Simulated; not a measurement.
# ScF3 (R-3c):H_i (−1), local modes and isotope shifts

Aim: the vibrational modes that H_i brings to ScF3 (R-3c) at charge −1. Model: a cell of 64 host atoms with 1 H put in, relaxed beforehand.

Program: an electronic-structure code. Level of theory: plane-wave PAW DFT, LDA; finite-displacement force constants among the atoms nearest to a defect, the others at rest. Results are calculated unless marked as measured.

### Step 1. Set-up

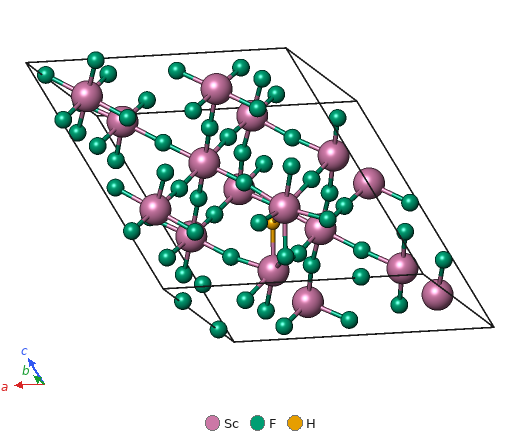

The starting structure, seen from a free direction (scandium pink, fluorine teal, hydrogen orange). Bonds to atoms that aren't drawn are left out. Some periodic images of atoms are drawn too.

The cell holds 65 atoms: 16 Sc, 48 F and 1 H. Cell: a = 11.235 Å, b = 11.235 Å, c = 11.235 Å, α = 60.0°, β = 60.0°, γ = 60.0°. It derives from ScF3 (space group R-3c). Nearest the centre at fractional (0.131, 0.131, 0.131): H65 at 1.72 Å, F7 at 2.61 Å, F6 at 2.71 Å, F35 at 2.75 Å, F8 at 2.79 Å, F11 at 2.84 Å, F20 at 2.85 Å, F37 at 2.87 Å. The cell carries charge −1.

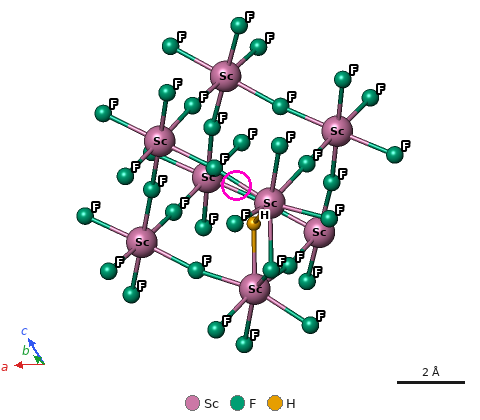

The atoms within 5 Å of the centre. A ring marks the centre wherever it is empty.

The cell's shortest repeat is 11.2 Å.

### Step 2. Vibrational modes, charge −1

Forces under small displacements give the force constants. A mode that lives on the defect needs only the atoms around it, at up to six displacements each.

The 8 atoms nearest to the defect's light atom are displaced in turn, the others stay at rest.

Contents of phon.qm1/input.yaml:

```yaml
crystal:
  lattice:
    - [5.61863403, 3.2439199, 9.17259376]
    - [-5.61863403, 3.2439199, 9.17259376]
    - [0.0, -6.4878397, 9.1725938]
  atoms:
    - { symbol: Sc, position: [0.24857602897, 0.24794426015, 0.25288566248] }
    - { symbol: Sc, position: [0.00170527074, -0.0022938022, 0.00263395792] }
    - { symbol: F, position: [0.37346651882, 0.12544849559, 0.37899418648] }
    - { symbol: F, position: [0.13012868082, 0.38055574655, 0.36985675958] }
    - { symbol: F, position: [0.38251080309, 0.36463779614, 0.12089154092] }
    - { symbol: F, position: [0.12642490642, 0.3755667175, 0.12806020271] }
    - { symbol: F, position: [0.36864309228, 0.11394377935, 0.13666911957] }
    - { symbol: F, position: [0.11881012557, 0.1268765698, 0.38714989914] }
    - { symbol: Sc, position: [0.23154687335, 0.26629990528, 0.77141207527] }
    - { symbol: Sc, position: [0.00015762082, -0.00407330467, 0.5045955786] }
    - { symbol: F, position: [0.37936016587, 0.12245430454, 0.87512477892] }
    - { symbol: F, position: [0.12555693649, 0.47322562408, 0.77739339154] }
    - { symbol: F, position: [0.38948320848, 0.3586383149, 0.62898460651] }
    - { symbol: F, position: [0.12642364364, 0.36084500436, 0.62621218342] }
    - { symbol: F, position: [0.37097092246, 0.12234329457, 0.63631887306] }
    - { symbol: F, position: [0.12073071444, 0.12557019978, 0.87278341309] }
    - { symbol: Sc, position: [0.25006073377, 0.74601383233, 0.25468869212] }
    - { symbol: Sc, position: [0.01864641808, 0.4792079411, -0.01568694957] }
    - { symbol: F, position: [0.37945604037, 0.61315308977, 0.37486063796] }
    - { symbol: F, position: [0.13805694495, 0.87153089384, 0.37908779072] }
    - { symbol: F, position: [0.38228829099, 0.86338571562, 0.12381520359] }
    - { symbol: F, position: [0.12053504912, 0.87873455341, 0.13463044187] }
    - { symbol: F, position: [0.36186104349, 0.62077745712, 0.12995232322] }
    - { symbol: F, position: [0.11794697422, 0.62863115636, 0.38574024557] }
    - { symbol: Sc, position: [0.24923107483, 0.74492949583, 0.75597569027] }
    - { symbol: Sc, position: [0.00110340975, 0.49472938117, 0.50546823415] }
    - { symbol: F, position: [0.38553503609, 0.6156230566, 0.87013867197] }
    - { symbol: F, position: [0.13461566084, 0.86714087192, 0.88361754767] }
    - { symbol: F, position: [0.37419060774, 0.87103739627, 0.62756788493] }
    - { symbol: F, position: [0.11692899415, 0.87583023999, 0.63739237165] }
    - { symbol: F, position: [0.36657847094, 0.62503211377, 0.62559289429] }
    - { symbol: F, position: [0.12637628796, 0.62175376877, 0.89194864523] }
    - { symbol: Sc, position: [0.75142527016, 0.24798797272, 0.25292260279] }
    - { symbol: Sc, position: [0.4987835926, -0.00227473367, 0.00267672339] }
    - { symbol: F, position: [0.883215412, 0.11591892454, 0.3719484334] }
    - { symbol: F, position: [0.63473451023, 0.36701051726, 0.38349087418] }
    - { symbol: F, position: [0.86857078377, 0.37774553112, 0.12511744006] }
    - { symbol: F, position: [0.61625260058, 0.37608184212, 0.13745494568] }
    - { symbol: F, position: [0.86811977375, 0.12698251505, 0.1236378212] }
    - { symbol: F, position: [0.62504185102, 0.12333911508, 0.38137590295] }
    - { symbol: Sc, position: [0.75001803235, 0.24618807782, 0.75455014973] }
    - { symbol: Sc, position: [0.49514857482, 0.0014528333, 0.50905194624] }
    - { symbol: F, position: [0.87908714335, 0.11308264555, 0.87461268451] }
    - { symbol: F, position: [0.6393496489, 0.37082704354, 0.87979007751] }
    - { symbol: F, position: [0.88066562239, 0.36450079965, 0.62276765394] }
    - { symbol: F, position: [0.62075815852, 0.38054590181, 0.63491774163] }
    - { symbol: F, position: [0.86198196621, 0.12065512996, 0.62983386088] }
    - { symbol: F, position: [0.61734442932, 0.12980132055, 0.88589927455] }
    - { symbol: Sc, position: [0.75502735179, 0.74156949967, 0.24916717193] }
    - { symbol: Sc, position: [0.500151676, 0.4960645975, 0.00442135891] }
    - { symbol: F, position: [0.87378558211, 0.6207643718, 0.38176216473] }
    - { symbol: F, position: [0.62521645171, 0.87391049036, 0.37672091361] }
    - { symbol: F, position: [0.87918817945, 0.86918664705, 0.12736267016] }
    - { symbol: F, position: [0.62734424043, 0.8716994731, 0.12511546923] }
    - { symbol: F, position: [0.8790028937, 0.61431325122, 0.1282750477] }
    - { symbol: F, position: [0.62209266662, 0.62313177204, 0.37952666886] }
    - { symbol: Sc, position: [0.75069419475, 0.74514757652, 0.75588378509] }
    - { symbol: Sc, position: [0.4995050705, 0.49465244622, 0.50569938169] }
    - { symbol: F, position: [0.86284861136, 0.6243086851, 0.88980025279] }
    - { symbol: F, position: [0.62994585011, 0.88073427768, 0.87008494367] }
    - { symbol: F, position: [0.88176565857, 0.86481510217, 0.62205084679] }
    - { symbol: F, position: [0.62575720131, 0.86893245365, 0.62979372631] }
    - { symbol: F, position: [0.87047690236, 0.61176165007, 0.63884920076] }
    - { symbol: F, position: [0.61725862633, 0.62792118986, 0.88603252551] }
    - { symbol: H, position: [0.12480623152, 0.27804549927, -0.02741663027] }
  host:
    repeats: [2, 2, 2]
    atoms:
      - { symbol: Sc, position: [0.5, 0.5, 0.5] }
      - { symbol: Sc, position: [0.0, 0.0, 0.0] }
      # ... 6 more atoms of the perfect host
total_charge: -1
basis:
  ecutwfc: 420
  xc_grid: 2
hamiltonian:
  xc: lda
kpoints:
  mp_grid: { grid: [1, 1, 1] }
scf:
  occupations: { method: fermi_dirac, width: 0.01 }
  max_iter: 80
output: {}
checkpoint:
  read: "../qm1.relax_smeared.run"
  write: "../phon.qm1.run"
  compress: false
  write_wavefunctions: false
  write_every: 100000
phonons:
  supercell: [1, 1, 1]
  displaced_sites: [5, 8, 10, 11, 15, 17, 36, 64]
```

Command:

```
> dft run input.yaml --threads 4 --pin off --max-ram 7536MiB --backend cpu --events-out ev --progress --plain --runs-dir out
```

Numbers of over 12 decimals in the logs are rounded to 6 here.

The program printed:

```text
[... repeated set-up lines and file paths are left out, and long positions are rounded to six places ...]
Engine: dft, x86_64-unknown-linux-gnu
Pseudopotentials: kind: paw
Pseudopotential: Sc, paw, valence charge 11, recommended cutoff 420 eV (normal), Sc.paw
Pseudopotential: F, paw, valence charge 7, recommended cutoff 420 eV (normal), F.paw
Pseudopotential: H, paw, valence charge 1, recommended cutoff 420 eV (normal), H.paw
Functional definition: SPW92
  exchange = slater_x
  correlation = pw_c
Crystal: 65 atoms, lattice volume = 1003.100 Å³
Basis set: ecut = 420 eV, 19603 PW (Γ), exchange–correlation on 160×160×160 points (8 copies of the dense FFT grid, shifted against one another)
Bands: 322, of which v1, the nominal top of the filled ones, is band 257 counted from 1 (256 counted from 0)
Symmetry: 1 space group operations
k-points: 1
Non-local potential: Sc, projectors of the file, l = 0: 3, l = 1: 2, l = 2: 3, l = 3: 1
Non-local potential: F, projectors of the file, l = 0: 2, l = 1: 2, l = 2: 1
Non-local potential: H, projectors of the file, l = 0: 2, l = 1: 1
PAW form: soft (Blöchl's): semilocal exchange-correlation on the pseudo side does not see the compensation charge
PAW frozen core: Sc, regenerated for the run's functional, and the local potential with it (the file was generated under x = pbe(κ = 0.804, μ = 0.219515), c = pbe(β = 0.066725))
PAW frozen core: F, regenerated for the run's functional, and the local potential with it (the file was generated under x = pbe(κ = 0.804, μ = 0.219515), c = pbe(β = 0.066725))
PAW one-centre angular grid: Sc, 590 points (default); XC on 64 Gauss nodes
PAW one-centre angular grid: F, 110 points (default); XC on 64 Gauss nodes
PAW one-centre angular grid: H, 110 points (default); XC on 64 Gauss nodes
Initial density: read from a saved state, or passed on in memory by an earlier SCF of this step, an earlier step, the calling program or the single point that the run made first
Stability of the state it starts from, as read at its close in the unpolarized treatment: not read negative (Ritz values of 1 − χ₀K, real part plus size of imaginary part, from 1.1 to 1.3, by its mixing steps under no symmetry)
Initial wavefunctions: those read from a saved state, or passed on in memory by an earlier step or the calling program
Functional: x = slater, c = lda
iter 1 solved again at ethr=3.27e-12 eV; its pass at ethr=3.10e-3 eV (dr2=1.68e-8 eV) is discarded
SCF iter   1: F=—  HF=-71654.125411 eV  |F-HF|=—  |Δ(HF+E_count)|=         —  Δρ=1.39e-6  dr2=1.68e-8  ethr=3.27e-12  ⟨swp⟩=2.0  Hψ=877  notcnv=0
preconditioner: auto → Resta (q_TF=auto, 2.441 Å⁻¹)  ε∞=3.2  [insulator: Δε(μ)=3.122 eV  Ē_g=17.163 eV  σ=0.010 eV  W_gap=1.00  n_scr=258 (ndim 8)  ℏωp=25.7 eV  f_vac=0.270  D(μ)=0.00/eV (n_scr^D=0)  ε∞_Penn≈3.2]
SCF iter   2: F=—  HF=-71654.125411 eV  |F-HF|=—  |Δ(HF+E_count)|=   1.21e-9  Δρ=6.08e-7  dr2=5.44e-9  ethr=3.26e-12  ⟨swp⟩=2.0  Hψ=565  notcnv=0
SCF iter   3: F=—  HF=-71654.125411 eV  |F-HF|=—  |Δ(HF+E_count)|=   2.63e-9  Δρ=4.03e-7  dr2=1.97e-9  ethr=1.06e-12  ⟨swp⟩=2.0  Hψ=470  notcnv=0
SCF iter   4: F=—  HF=-71654.125411 eV  |F-HF|=—  |Δ(HF+E_count)|=  6.69e-10  Δρ=1.46e-7  dr2=2.72e-10  ethr=1.00e-12  ⟨swp⟩=2.0  Hψ=470  notcnv=0
SCF iter   5: F=-71654.125411 eV  HF=-71654.125411 eV  |F-HF|=0.00e0  |Δ(HF+E_count)|=  7.28e-11  Δρ=3.72e-8  dr2=1.34e-11  ethr=1.00e-12  ⟨swp⟩=4.0  Hψ=997  notcnv=0
SCF 1 converged in 5 iterations: F = -71654.125411 eV  dr2 = 1.34e-11
[...]
SCF 2 converged in 9 iterations: F = -71654.125358 eV  dr2 = 3.47e-12
[...]
SCF 3 converged in 4 iterations: F = -71654.125364 eV  dr2 = 5.23e-12
[...]
SCF 4 converged in 9 iterations: F = -71654.125355 eV  dr2 = 2.93e-12
[...]
SCF 5 converged in 4 iterations: F = -71654.125346 eV  dr2 = 3.12e-12
[...]
SCF 6 converged in 9 iterations: F = -71654.125359 eV  dr2 = 3.41e-12
[...]
SCF 7 converged in 4 iterations: F = -71654.125352 eV  dr2 = 4.75e-12
[...]
SCF 8 converged in 8 iterations: F = -71654.125402 eV  dr2 = 1.86e-12
[...]
SCF 9 converged in 4 iterations: F = -71654.125407 eV  dr2 = 4.44e-12
[...]
SCF 10 converged in 9 iterations: F = -71654.125376 eV  dr2 = 2.09e-12
[...]
SCF 11 converged in 4 iterations: F = -71654.125372 eV  dr2 = 3.84e-12
[...]
SCF 12 converged in 9 iterations: F = -71654.125391 eV  dr2 = 1.82e-12
[...]
SCF 13 converged in 4 iterations: F = -71654.125379 eV  dr2 = 2.58e-12
[...]
SCF 14 converged in 9 iterations: F = -71654.125396 eV  dr2 = 1.89e-12
[...]
SCF 45 converged in 4 iterations: F = -71654.125401 eV  dr2 = 5.98e-12
[...]
SCF 46 converged in 9 iterations: F = -71654.125373 eV  dr2 = 1.94e-12
[...]
SCF 47 converged in 4 iterations: F = -71654.125368 eV  dr2 = 4.01e-12
[...]
SCF 48 converged in 9 iterations: F = -71654.125391 eV  dr2 = 1.07e-12
[...]
SCF 49 converged in 4 iterations: F = -71654.125391 eV  dr2 = 2.23e-12
SCF converged after 5 iterations
Free energy (F): -71654.125411 eV
Harris-Foulkes:  -71654.125411 eV  (|F-HF|=0.00e0)
Internal energy: -71654.125411 eV  (E = F + TS)
E sigma→0 (E₀):  -71654.125411 eV
Fermi energy:    4.329270 eV
--- Per-component energies (eV) ---
  E_band       = -6191.563483
  E_kinetic    = 14072.807862
  E_local      = -53143.385229  (includes V_loc(G=0)·N_el)
  E_nonlocal   = 4928.338257
  E_hartree    = 19969.996826
  E_xc         = -5423.026423
  E_vxc        = -6941.648856  (∫ρ·V_xc dr)
  E_paw        = -23536.099623  (= ΣΔE_a)
  E_vpaw       = -5047.765682  (= ΣTr[D̂ρ^β])
  E_aug_tail   = 0.096652  (compensation charges beyond the density's cutoff)
  E_ewald      = -28533.168579
  E_core_change = 10.314847  (= ΣΔE_core)
  E_smearing   = -0.000000  (= −TS)
  E_closure    = -0.000000  (closes the sum)
  E_deformation_potential = -10.967216  (in the stress; not in F)
  Σ components = -71654.125411   (vs F -71654.125411, Δ=0.00e0)
--- Forces (eV/Å), atoms counted from 1 ---
  atom   1  Sc     0.00051703     0.00047713     0.00064021
  atom   2  Sc     0.00099488    -0.00107625    -0.00115137
  [... 3 atoms left out ...]
  atom   6  F     -0.00121358     0.00065360     0.00003326
  atom   7  F     -0.00069847    -0.00004017    -0.00058251
  atom   8  F     -0.00040807     0.00043809    -0.00031415
  [... 2 atoms left out ...]
  atom  11  F     -0.00107497     0.00109771    -0.00086291
  [... 8 atoms left out ...]
  atom  20  F      0.00027442    -0.00014092    -0.00001359
  atom  21  F     -0.00056186     0.00025218    -0.00036602
  atom  22  F     -0.00018422     0.00032360    -0.00027357
  [... 12 atoms left out ...]
  atom  35  F     -0.00044768     0.00017020    -0.00005591
  [... 1 atom left out ...]
  atom  37  F      0.00086519     0.00098260     0.00006341
  [... 27 atoms left out ...]
  atom  65  H     -0.00036636     0.00003183    -0.00177207
  max |Σ_I F_I| component: 8.69e-7 eV/Å
--- Band table (eV) ---
  k-point 0: bands = ["-45.7279", "-45.7250", "-45.6864", "-45.6835", [... 314 left out ...] "9.1166", "9.1243", "9.1719", "9.1876"]
--- Phonons: 48 displaced members + reference (amplitude 0.0025 Å, Σ member SCF iterations 309) ---
  symmetry images taken by strict's conditions (phonons.symmetry_images: auto; settled by no image being taken that strict refuses)
  force constants formed among 8 of 65 sites (F 5, Sc 8, F 10, F 11, F 15, Sc 17, F 36, H 64); the other 57 at rest. The modes move the named sites alone.
  the frequencies, the zero-point energy and the sums are of the block with the acoustic sum rule laid on its rows. Row sums over every site: 1.7e-4 eV/Å² at the most
  transpose residual: 1.1e-4 eV/Å²
  largest component of a force at the reference: 4.1e-3 eV/Å on a named site, 1.5e-3 eV/Å on a site at rest
  frequencies among the named sites at Γ of the cell (cm⁻¹): 112.73 134.19 136.21 138.64 153.08 170.00 171.54 173.44 181.92 221.45 232.26 302.43 315.16 319.23 321.21 420.35 436.04 494.15 498.75 509.54 540.98 694.75 1140.18 1245.94
  unstable modes among the named sites: 0
  frequencies as built, with no sum rule (cm⁻¹): 112.73 134.19 136.21 138.64 153.08 170.00 171.54 173.44 181.92 221.45 232.26 302.43 315.16 319.23 321.21 420.35 436.05 494.15 498.75 509.54 540.98 694.73 1140.18 1245.95
  zero-point energy: 0.561908 eV/cell   skipped modes (ω ≤ 0): 0
  not written: the harmonic force-constant file, the file of eigenvectors (these modes' are written with the force constants), the density of states and the dispersion, which are of every site
```

Run time: 2.2 min. Hardware: 4 threads of Intel Xeon 6975P-C (Granite Rapids), shared host; peak memory 1.4 GiB.

In the SCF lines HF is the Harris–Foulkes energy and dr2 the Hartree energy of the density residual, in eV; the loop may stop once dr2 is under the threshold and the program's other checks hold. Hψ counts applications of the Hamiltonian.

Frequencies (cm⁻¹): 113, 134, 136, 139, 153, 170, 172, 173, 182, 221, 232, 302, 315, 319, 321, 420, 436, 494, 499, 510, 541, 695, 1140, 1246.

The highest modes, neighbours within 0.3 cm⁻¹ together, with the atoms that hold the largest share of the mass-weighted motion:

| mode (cm⁻¹) | modes | mostly on | share |
| --- | --- | --- | --- |
| 1246 | 1 | H65 | 0.98 |
| 1140 | 1 | H65 | 0.98 |
| 695 | 1 | H65 | 0.93 |
| 541 | 1 | 4 F atoms | 0.91 |
| 510 | 1 | 4 F atoms | 0.94 |
| 499 | 1 | 4 F atoms | 0.87 |
| 494 | 1 | 4 F atoms | 0.90 |
| 436 | 1 | F12 | 0.51 |
| 420 | 1 | F12 | 0.79 |
| 321 | 1 | 2 Sc atoms | 0.87 |
| 319 | 1 | 2 Sc atoms | 0.91 |
| 315 | 1 | 2 Sc atoms | 0.77 |

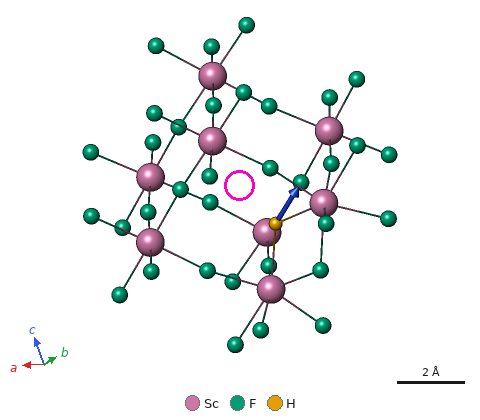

Displacements in the mode at 1246 cm⁻¹; arrows are exaggerated. A ring marks the centre wherever it is empty.

The same force constants with one atom's mass changed (harmonic; one of equivalent atoms and modes; a selection: the three modes with most weight on each atom were tried, and rows pass where the shift fits the atom's share). 0.113 u is the muon, whose zero-point motion makes the harmonic value poor.

| atom | mass (u) | new mass (u) | mode (cm⁻¹) | with the new mass (cm⁻¹) | old over new |
| --- | --- | --- | --- | --- | --- |
| H65 | 1.008 | 0.113 | 1246 | 3688 | 0.338 |
| H65 | 1.008 | 0.113 | 1140 | 3370 | 0.338 |
| H65 | 1.008 | 0.113 | 695 | 2010 | 0.346 |
| H65 | 1.008 | 2.014 | 1246 | 890 | 1.399 |
| H65 | 1.008 | 2.014 | 1140 | 815 | 1.398 |
| H65 | 1.008 | 2.014 | 695 | 517 | 1.344 |
| H65 | 1.008 | 3.016 | 1246 | 737 | 1.690 |
| H65 | 1.008 | 3.016 | 1140 | 674 | 1.691 |
| H65 | 1.008 | 3.016 | 695 | 432 | 1.607 |

### Step 3. Results

| Item | Value |
| --- | --- |
| atoms displaced | 8 |
| highest modes | 1246, 1140, 695, 541 cm⁻¹ |
| highest mode lies on | H65, share 0.98 |

What this shows: The highest mode among the displaced atoms lies at 1246 cm⁻¹, with a share of 0.98 on H65. More than 3 % above the host's highest zone-centre mode (693 cm⁻¹, from a linear-response run of the host's unit cell, which may be at another functional or a lower cutoff, so it is good to some per cent) lie 1246 cm⁻¹ (H65), 1140 cm⁻¹ (H65). A mode above the host's spectrum can't spread into the crystal, and holding atoms can only lower the highest mode, so that one is local unless the host has higher modes off the zone centre. In the relaxed cell the nearest neighbours of H65 are Sc18 at 2.00 Å, Sc9 at 2.00 Å and F12 at 2.19 Å. Whether the electrons beyond those of H⁺ bind to the hydrogen or fill the cell's lowest conduction state wasn't tested here; in the second case these are the modes of H⁺ beside free electrons. Deuterium moves the 1246 cm⁻¹ mode to 890 cm⁻¹, a ratio of 1.399 against √2 = 1.414 for a hydrogen on a fixed wall. Limits: harmonic modes at zero temperature, the far atoms held, one cell of 65 atoms sampled at the zone centre, and LDA's own bond lengths, which move frequencies by a few per cent.

[Logs are printed without paths, hosts, clocks, repeated set-up lines and the standing remarks that a program may print on its own settings, such as how far it seeks lower states.]

[Hosts, paths, dates, database ids (printed as entryN), source tags and the programs' standing remarks are cut or masked in the printed files.]

[For some hosts the program warned that the k-mesh of the response run may be too coarse for force constants and the static dielectric constant; such warnings are not shown here.]
